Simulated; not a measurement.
**Run report: ScZnH$_{3}$, single-point calculation**

System: ScZnH$_{3}$ (5 atoms in the cell).
Method: DFT, PBE, plane waves, PAW, no spin polarisation.

The structure derives from an entry of the Crystallography Open Database. Figures and captions count atoms from 1; the log counts them from 0 in places.

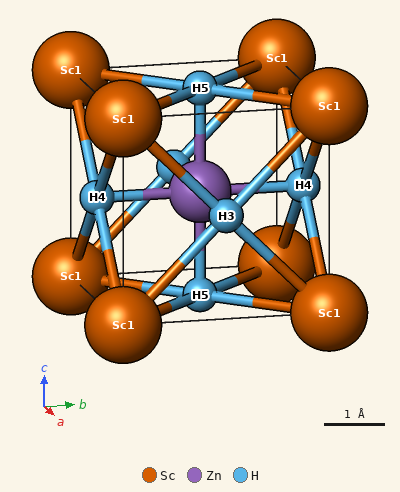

**Figure 1.** The structure as given in the input (ball-and-stick view of the cell of the calculation, seen slightly off an axis; atoms are numbered from 1 in the order of the input).

Summary

| quantity | value |
| --- | --- |
| outcome | converged |
| space group (tolerance 0.01 Å) | Pm-3m (221) |
| electrons treated | 26 |
| free energy | −5501.8196 eV |
| Fermi energy | 10.172 eV |
| gap on the k-point mesh | none (metallic) |
| pressure | −0.05 GPa |
| largest force (length of the vector) | under 0.001 eV/Å |
| hardware | 2 threads of Arm Neoverse V1, 24 GiB of memory available, shared host |
| wall time | 1.3 s (CPU time 2.3 s) |
| peak memory | 0.33 GiB |

Settings chosen away from the usual ones: scf.algorithm set to density_mixing.

Input
```yaml
crystal:
  lattice:
    - [3.5969487615, 0.0, 0.0]
    - [0.0, 3.5969487615, 0.0]
    - [0.0, 0.0, 3.5969487615]
  atoms:
    - { symbol: Sc, position: [0.0, 1.0, 0.0] }
    - { symbol: Zn, position: [0.5, 0.5, 0.5] }
    - { symbol: H, position: [0.0, 0.5, 0.5] }
    - { symbol: H, position: [0.5, 0.0, 0.5] }
    - { symbol: H, position: [0.5, 0.5, 0.0] }
basis:
  ecutwfc: 420
kpoints:
  mp_grid: { grid: [8, 8, 8] }
hamiltonian:
  xc: pbe
scf:
  occupations: { method: gaussian, width: 0.1 }
  algorithm: density_mixing
output:
  forces: true
  eigenvalues: true
  stress: true
```

Command:
```bash
dft run input.yaml --threads 2 --pin off --max-ram 5120MiB --backend cpu --events-out ev --progress --plain --runs-dir out
```

What the program printed
```
Engine: dft, aarch64-unknown-linux-gnu
Pseudopotentials: kind: paw
Pseudopotential: Sc, paw, valence charge 11, recommended cutoff 420 eV (normal), Sc.paw
Pseudopotential: Zn, paw, valence charge 12, recommended cutoff 420 eV (normal), Zn.paw
Pseudopotential: H, paw, valence charge 1, recommended cutoff 420 eV (normal), H.paw
Functional definition: PBE
  parameter kappa = 0.804
  parameter beta = 0.06672455060314922
  exchange = pbe_x(kappa = kappa, mu = beta*pi^2/3)
  correlation = pbe_c(beta = beta)
Crystal: 5 atoms, lattice volume = 46.537 Å³
Basis set: ecut = 420 eV, 925 PW (Γ), exchange–correlation on 50×50×50 points (8 copies of the dense FFT grid, shifted against one another)
Bands: 18, of which v1, the nominal top of the filled ones, is band 13 counted from 1 (12 counted from 0)
Symmetry: 48 space group operations
Space group: Pm-3m (ITA 221), of the structure as read, at distance tolerance 3.6e-5 Å
k-points: 35 of 512
Non-local potential: Sc, projectors of the file, l = 0: 3, l = 1: 2, l = 2: 3, l = 3: 1
Non-local potential: Zn, projectors of the file, l = 0: 2, l = 1: 2, l = 2: 3, l = 3: 1
Non-local potential: H, projectors of the file, l = 0: 2, l = 1: 1
PAW form: soft (Blöchl's): semilocal exchange-correlation on the pseudo side does not see the compensation charge
PAW one-centre angular grid: Sc, 590 points (default); XC on 64 Gauss nodes
PAW one-centre angular grid: Zn, 590 points (default); XC on 64 Gauss nodes
PAW one-centre angular grid: H, 110 points (default); XC on 64 Gauss nodes
Initial density: superposition of atomic densities (neutral atoms: chi_scale 0, normalization atom), corrected by the library's trained network
Initial wavefunctions: pseudopotential atomic-orbital guess
Functional: x = pbe(κ = 0.804, μ = 0.2195149727645171), c = pbe(β = 0.06672455060314922)
SCF iter   1: F=—  HF=-5501.821382 eV  |F-HF|=—  |Δ(HF+E_count)|=         —  Δρ=6.72e-3  dr2=1.81e-2  ethr=1.77e-3  ⟨swp⟩=5.2  Hψ=2970  notcnv=0
preconditioner: auto → Kerker (q_TF=auto, 2.476 Å⁻¹)  [metal: Δε(μ)=0.043 eV  Ē_g=8.543 eV  σ=0.100 eV  W_gap=0.23  n_scr=18 (ndim 8)  ℏωp=23.1 eV  f_vac=0.000  D(μ)=3.69/eV (n_scr^D=32)]
SCF iter   2: F=—  HF=-5501.819803 eV  |F-HF|=—  |Δ(HF+E_count)|=   1.58e-3  Δρ=1.55e-3  dr2=9.10e-4  ethr=6.96e-5  ⟨swp⟩=2.0  Hψ=1278  notcnv=0  defer=8
SCF iter   3: F=—  HF=-5501.819689 eV  |F-HF|=—  |Δ(HF+E_count)|=   1.14e-4  Δρ=1.93e-3  dr2=1.12e-3  ethr=3.50e-6  ⟨swp⟩=2.0  Hψ=899  notcnv=0  defer=8
SCF iter   4: F=—  HF=-5501.819642 eV  |F-HF|=—  |Δ(HF+E_count)|=   4.74e-5  Δρ=3.92e-4  dr2=5.89e-5  ethr=3.50e-6  ⟨swp⟩=2.1  Hψ=887  notcnv=0  defer=8
SCF iter   5: F=—  HF=-5501.819629 eV  |F-HF|=—  |Δ(HF+E_count)|=   1.22e-5  Δρ=1.92e-4  dr2=1.17e-5  ethr=2.27e-7  ⟨swp⟩=2.1  Hψ=868  notcnv=0  defer=8
SCF iter   6: F=—  HF=-5501.819636 eV  |F-HF|=—  |Δ(HF+E_count)|=   6.17e-6  Δρ=3.82e-5  dr2=7.31e-7  ethr=4.52e-8  ⟨swp⟩=2.2  Hψ=902  notcnv=0  defer=8
SCF iter   7: F=-5501.819636 eV  HF=-5501.819636 eV  |F-HF|=5.45e-9  |Δ(HF+E_count)|=   3.77e-7  Δρ=8.63e-6  dr2=2.33e-8  ethr=3.85e-10  ⟨swp⟩=6.1  Hψ=2711  notcnv=0
SCF 1 converged in 7 iterations: F = -5501.819636 eV  dr2 = 2.33e-8
  greatest PAW one-centre occupation: 0.998 electrons in one spin orbital (limit 2), on the Sc atom at site 0 (counted from 0), in its partial waves of l = 0
```

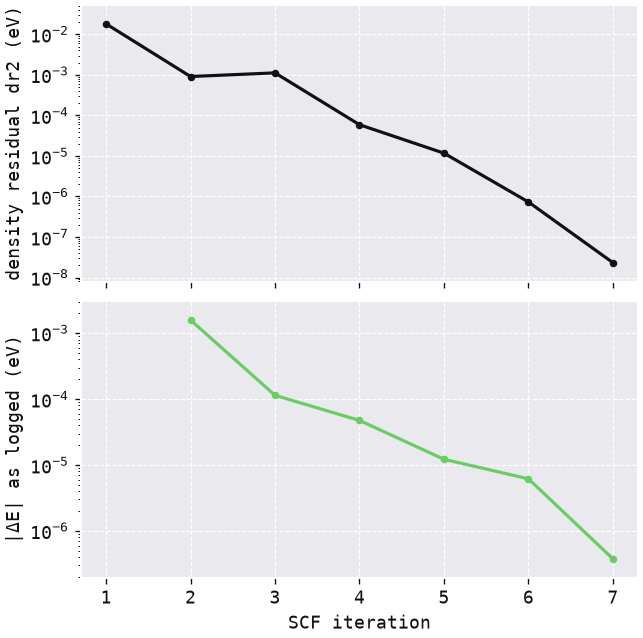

**Figure 2.** Convergence of the self-consistent field: density residual dr2 and size of the energy change against the SCF iteration. The residual falls almost steadily, with no more than small rises.

```
SCF converged after 7 iterations
Free energy (F): -5501.819636 eV
Harris-Foulkes:  -5501.819636 eV  (|F-HF|=5.45e-9)
Internal energy: -5501.801683 eV  (E = F + TS)
E sigma→0 (E₀):  -5501.810659 eV
Entropy (-TS):   -0.017953 eV (-3.591 meV/atom)
Fermi energy:    10.172411 eV
--- Per-component energies (eV) ---
  E_band       = -133.533287
  E_kinetic    = 433.680109
  E_local      = -2538.162160  (includes V_loc(G=0)·N_el)
  E_nonlocal   = 697.358857
  E_hartree    = 999.457041
  E_xc         = -270.506997
  E_vxc        = -218.764821  (∫ρ·V_xc dr)
  E_paw        = -2780.032211  (= ΣΔE_a)
  E_vpaw       = -506.564286  (= ΣTr[D̂ρ^β])
  E_aug_tail   = -0.003519  (compensation charges beyond the density's cutoff)
  E_ewald      = -2043.592803
  E_smearing   = -0.017953  (= −TS)
  E_closure    = 0.000000  (closes the sum)
  Σ components = -5501.819636   (vs F -5501.819636, Δ=0.00e0)
--- Forces (eV/Å), atoms counted from 1 ---
  atom   1  Sc     0.00000000    -0.00000000     0.00000000
  atom   2  Zn     0.00000000     0.00000000     0.00000000
  atom   3  H      0.00000000     0.00000000     0.00000000
  atom   4  H      0.00000000    -0.00000000     0.00000000
  atom   5  H     -0.00000000     0.00000000     0.00000000
  max |Σ_I F_I| component: 5.80e-29 eV/Å
--- Stress (GPa, compression-positive) ---
       -0.053025      -0.000000       0.000000
       -0.000000      -0.053025      -0.000000
       -0.000000      -0.000000      -0.053025
  P = ⅓ Tr σ = -0.0530 GPa (-0.530 kbar)
--- Band table (eV; the first three rows and the last of 35) ---
  k-point 0: bands = ["-40.1317", "-18.7405", "-18.7405", "-18.7405", "-1.3157", "0.9451", "0.9451", "2.0185", "2.0185", "2.0185", "7.5461", "7.5461", "12.0011", "12.0011", "12.0011", "12.2273", "12.2273", "12.2273"]
  k-point 1: bands = ["-40.1308", "-18.7546", "-18.7394", "-18.7394", "-1.1423", "0.9596", "0.9969", "2.0093", "2.0093", "2.0207", "6.9308", "7.6568", "11.2897", "11.2897", "11.6549", "12.0083", "12.2297", "13.1077"]
  k-point 2: bands = ["-40.1286", "-18.7883", "-18.7366", "-18.7366", "-0.6621", "0.9948", "1.1609", "1.9872", "1.9872", "2.0260", "5.4638", "7.9904", "10.6694", "10.6694", "11.4105", "11.7673", "12.0258", "13.7708"]
  k-point 34: bands = ["-40.1136", "-18.8080", "-18.8080", "-18.8080", "1.8454", "1.8454", "1.8454", "1.9971", "1.9971", "3.5856", "3.5856", "3.5856", "7.5816", "12.2108", "12.2108", "12.2108", "12.6458", "12.6458"]
```

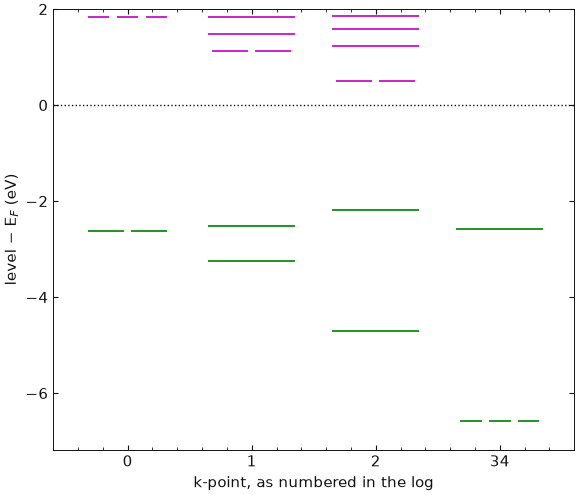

**Figure 3.** Kohn–Sham levels near the Fermi level (dotted) at the few k-points that the log prints; levels within 0.02 eV of each other stand side by side. The system is metallic on the full mesh.
